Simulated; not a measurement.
# Mg_i (4-fold void) in MgF2 (P4_2/mnm), charge +2, part 2 of 2

How does the lattice of MgF2 (P4_2/mnm) respond to Mg_i (4-fold void) at charge +2, and which states lie at the filling edge? The model is a cell of 72 host atoms with 1 Mg put in.

Plane-wave PAW DFT, PBEsol; relaxation and single points of a defect supercell at fixed charge in a uniform background.

So far: The starting structure; Geometry, PBEsol.

### Step 3. Levels and charges at this geometry

Level of this step: plane-wave PAW DFT, PBEsol; single point of a charged defect supercell on the structure relaxed with PBEsol; PAW set soft_1.

Defect states can disperse in a cell of this size, so the energy is taken again at a 2×2×2 shifted mesh, on the relaxed structure. This run also reports how far each state near the gap is spread.

The sampling is now a 2×2×2 shifted mesh.

The input, qp2.point/input.yaml:

```yaml
crystal:
  checkpoint: "../qp2.relax.run"
  host: checkpoint
total_charge: 2
basis:
  ecutwfc: 420
  xc_grid: 2
hamiltonian:
  xc: pbesol
  pseudopotentials: { kind: paw, paw: { folder: soft_1 }, xc_functional: pbe }
kpoints:
  mp_grid: { grid: [2, 2, 2], shift: [0.5, 0.5, 0.5] }
scf:
  occupations: { method: fermi_dirac, width: 0.01 }
  max_iter: 60
output:
  forces: true
  eigenvalues: true
  charged_corrections:
    epsilon: [2.03, 2.03, 2.06]
    static_epsilon: [5.73, 5.73, 4.84]
    defect_position: [0.0, 0.25, 0.25]
  eigenstates: { localisation: true }
  populations: true
  band_densities: [{ bands: [v1, v1] }, { bands: [c1, c1] }]
  write_density: true
  write_potential: true
  volumetric_format: npy
checkpoint:
  read: "../qp2.relax.run"
  write: "../qp2.point.run"
  compress: false
  write_wavefunctions: false
  write_every: 100000
```

Command:

```console
$ dft run input.yaml --threads 8 --pin off --max-ram 15073MiB --backend cpu --events-out ev --progress --plain --runs-dir out
```

Numbers of over 12 decimals in the logs are rounded to 6 here.

Output:

```text
[...]
crystal.checkpoint: the structure is that of <dir>, a `relax` run, at its step 8: its result, under pbesol at a charge of 2 e; 73 atoms read, 0 with a starting moment; crystal.structure_sha256 for this input is
[...]
Crystal: 73 atoms, lattice volume = 791.292 Å³
Basis set: ecut = 420 eV, 15483 PW (Γ), exchange–correlation on 128×128×128 points (8 copies of the dense FFT grid, shifted against one another)
Bands: 365, of which v1, the nominal top of the filled ones, is band 292 counted from 1 (291 counted from 0)
Symmetry: 1 space group operations
[...]
k-points: 4 of 8 (time reversal used)
[...]
SCF iter   3: F=-86356.751052 eV  HF=-86356.751052 eV  |F-HF|=1.06e-8  |Δ(HF+E_count)|=   4.77e-7  Δρ=2.27e-6  dr2=2.00e-8  ethr=1.71e-11  ⟨swp⟩=11.0  Hψ=9704  notcnv=0
SCF 1 converged in 3 iterations: F = -86356.751052 eV  dr2 = 2.00e-8
[...]
SCF converged after 3 iterations
Free energy (F): -86356.751052 eV
[...]
Internal energy: -86356.751052 eV  (E = F + TS)
E sigma→0 (E₀):  -86356.751052 eV
Fermi energy:    6.091943 eV
[...]
--- Forces (eV/Å), atoms counted from 1 ---
  atom   1  Mg    -0.00284700    -0.00100636    -0.00083271
  atom   2  Mg     0.00296496    -0.00133538     0.00042967
  [... 2 atoms left out ...]
  atom   5  F     -0.00089435    -0.00134945     0.00155089
  atom   6  F      0.00297221     0.00140340    -0.00139380
  [... 1 atom left out ...]
  atom   8  Mg     0.00069981    -0.00011420    -0.00268230
  [... 2 atoms left out ...]
  atom  11  F      0.00029864    -0.00314419    -0.00040879
  [... 14 atoms left out ...]
  atom  26  Mg     0.00125294     0.00008693    -0.00198318
  [... 12 atoms left out ...]
  atom  39  F      0.00102115     0.00095482     0.00171183
  atom  40  F     -0.00256622    -0.00026671    -0.00117082
  [... 4 atoms left out ...]
  atom  45  F      0.00122145     0.00247594    -0.00208712
  [... 27 atoms left out ...]
  atom  73  Mg    -0.00123061    -0.00102341    -0.00678360
  max |Σ_I F_I| component: 8.30e-6 eV/Å
[...]
F Makov-Payne    = n/a  (the rows are of the electrons' constant alone; dft place-levels tells what screens the charge)
[...]
--- Band table (eV) ---
[...]
[... further k-points left out ...]
--- Löwdin populations: 73 sites ---
  site symbol       q [e]
     0     Mg      8.3432
     1     Mg      8.3419
  [... 2 atoms left out ...]
     4      F      7.7558
     5      F      7.7528
  [... 1 atom left out ...]
     7     Mg      8.3419
  [... 2 atoms left out ...]
    10      F      7.7558
  [... 14 atoms left out ...]
    25     Mg      8.3419
  [... 12 atoms left out ...]
    38      F      7.7558
    39      F      7.7528
  [... 4 atoms left out ...]
    44      F      7.7558
  [... 27 atoms left out ...]
    72     Mg      8.3644
  spilling = 0.004276 (of n_electrons = 584.000000)
--- Band densities, each state counted as filled ---
  window                                       electrons  max residual (eV)  cut levels
  bands: [v1, v1]                               2.000000             1.1e-9           0
  bands: [c1, c1]                               2.000000             2.5e-4           0
```

The job ended after 44 s (8 threads of Arm Neoverse V1, shared host; peak memory 5.2 GiB; 5.7 min of CPU time).

Reading the cycles: dr2 is the Hartree energy of the density residual (eV), the measure of convergence; HF is the Harris–Foulkes estimate of the energy, which meets the free energy F at convergence.

Under PBEsol at a 2×2×2 shifted mesh the largest force component on this structure is 0.01 eV/Å.

From eigenstates.tsv, first k-point; energies on the run's zero. The participation number counts the atoms that a state is spread over, of 73; bands count from 0.

| spin | band | energy (eV) | occupation | participation | largest share on | share |
| --- | --- | --- | --- | --- | --- | --- |
| both | 286 | 2.159 | 2.00 | 20.6 | F69 | 0.10 |
| both | 287 | 2.192 | 2.00 | 16.9 | F35 | 0.12 |
| both | 288 | 2.221 | 2.00 | 18.5 | F66 | 0.09 |
| both | 289 | 2.268 | 2.00 | 13.6 | F69 | 0.14 |
| both | 290 | 2.286 | 2.00 | 14.2 | F33 | 0.15 |
| both | 291 | 2.462 | 2.00 | 21.5 | F33 | 0.09 |
| both | 292 | 9.722 | 0.00 | 61.3 | F5 | 0.03 |
| both | 293 | 10.972 | 0.00 | 56.4 | F6 | 0.03 |
| both | 294 | 10.984 | 0.00 | 55.4 | F42 | 0.03 |
| both | 295 | 11.119 | 0.00 | 58.0 | F18 | 0.03 |
| both | 296 | 12.039 | 0.00 | 59.7 | Mg37 | 0.03 |

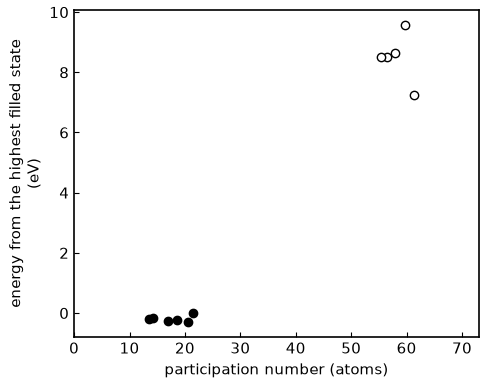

States next to the filling edge at the first k-point: energy against spread. Filled marks are occupied, open marks empty.

Under PBEsol at the first k-point of a 2×2×2 shifted mesh, the highest filled state is spread over 21 of 73 atoms, and the lowest empty one, 7.26 eV above it, is spread over 61 of 73 atoms.

Valence electrons by atom (Löwdin), nearest atoms first, with the excess over far atoms of the same element, which can also hold differences between inequivalent host sites (the log counts sites from 0):

| atom | distance from the centre (Å) | electrons | excess |
| --- | --- | --- | --- |
| Mg73 | 0.76 | 8.364 | 0.025 |
| F11 | 1.59 | 7.756 | -0.017 |
| F45 | 1.59 | 7.756 | -0.017 |
| F6 | 2.03 | 7.753 | -0.020 |
| F40 | 2.03 | 7.753 | -0.020 |
| F5 | 2.56 | 7.756 | -0.017 |
| F39 | 2.56 | 7.756 | -0.017 |
| Mg26 | 2.64 | 8.342 | 0.002 |

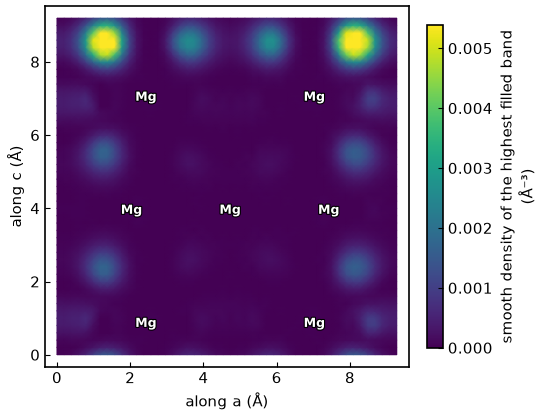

Smooth density of the highest filled band in the ac plane at fractional y = 0.250, through the centre, with atoms of Mg within 0.45 Å of it.

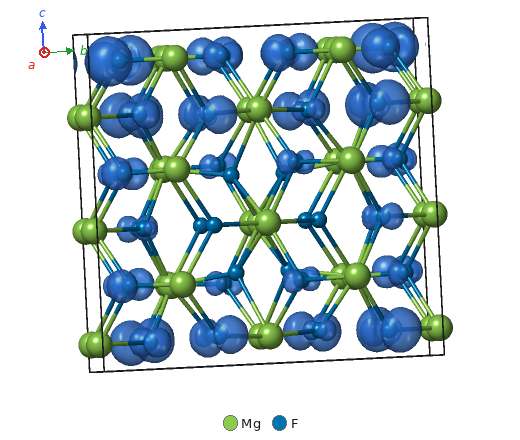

Surface of smooth density of the highest filled band = 0.014 Å⁻³, which holds about 70 % of the integral of its size.

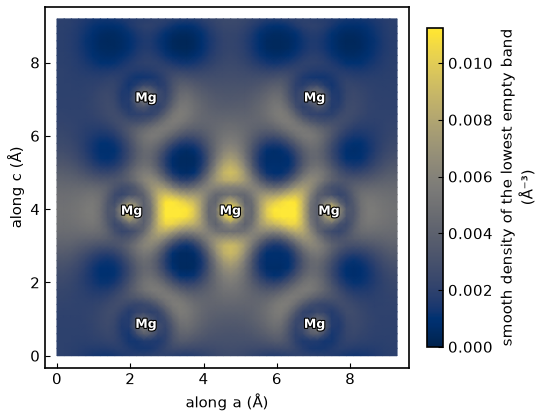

Smooth density of the lowest empty band in the ac plane at fractional y = 0.250, through the centre, with atoms of Mg within 0.45 Å of it.

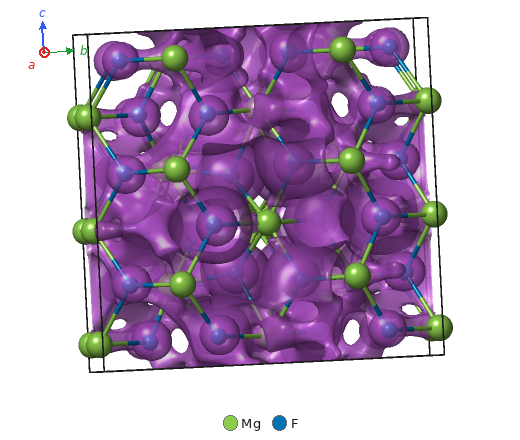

Surface of smooth density of the lowest empty band = 0.0022 Å⁻³, which holds about 70 % of the integral of its size.

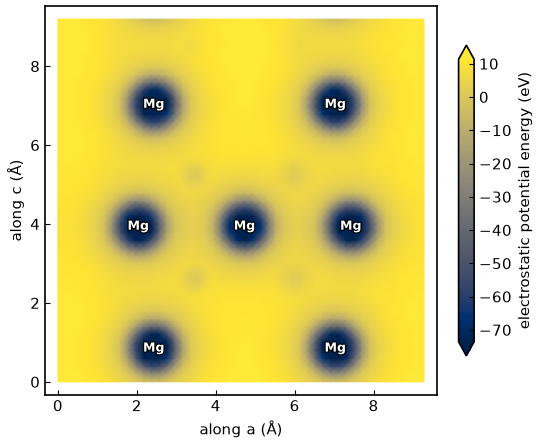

Electrostatic potential energy in the ac plane at fractional y = 0.250, through the centre, with atoms of Mg within 0.45 Å of it. With pseudopotentials it is smooth inside the atoms' cores, unlike the true potential.

From the caveats of place-levels on the PBEsol run of this state at a 2×2×2 shifted mesh, each cut to its opening words:

- charge +2: it parts from the run at its places by a charge that spreads by about 3.1 Å along one vector (1.6 Å or more is wide), by its potential at epsilon [2.03, 2.03, [...]
- charge +2: its displacements don't fall off away from the defect: farther atoms stand 0.057 Å off the host's places

### Step 4. Results

- charge: +2
- total moment: none, the run has no spin polarisation
- energy gained in the first finished relaxation of this state as set up: 5.47 eV, from the start as set up
- largest displacement from the places given at the start: 0.75 Å
- neighbours of Mg73: F 1.88, F 1.88, F 1.99, F 1.99, F 1.99, F 1.99 Å
- highest filled state at the first k-point: spread over 21 of 73 atoms
- lowest empty state at the first k-point: 7.26 eV above it, spread over 61 of 73 atoms

At charge +2 the cell relaxes by 5.47 eV from its start (a figure that depends in part on that start) in its first finished relaxation; after the last one (PBEsol) atoms stand up to 0.75 Å from the places given at the start; at the first k-point the highest filled state is spread over 21 of 73 atoms and the lowest empty one lies 7.26 eV above it. place-levels (PBEsol) holds charge +2 at 0 μB, and puts (+2/+1) at 6.16 eV above the valence top, with a gap of 6.89 eV. The energy fell by 5.474 eV from the randomly displaced start; against the sites as typed, Mg73 ends farthest off, by 0.75 Å, once the mean shift is taken out. Mg73 ends 0.76 Å from where it was put, so the defect's name tells the start alone. Against a neutral run at the same places, place-levels reads the difference in charge as wide (3.09 Å where it is widest against the cell, wide from 1.61 Å); the carrier so read can be that of either run. Keep in mind: PBEsol makes the gap too small and tends to spread out bound carriers.

[Logs are printed without paths, hosts, clocks, repeated set-up lines and the standing remarks that a program may print on its own settings, such as how far it seeks lower states.]

[Hosts, paths, dates, database ids (printed as entryN), source tags and the programs' standing remarks are cut or masked in the printed files.]

[A defect's name tells the site on which it was built; relaxed atoms can leave that site.]

[For some hosts the program warned that the k-mesh of the response run may be too coarse for force constants and the static dielectric constant; such warnings are not shown here.]
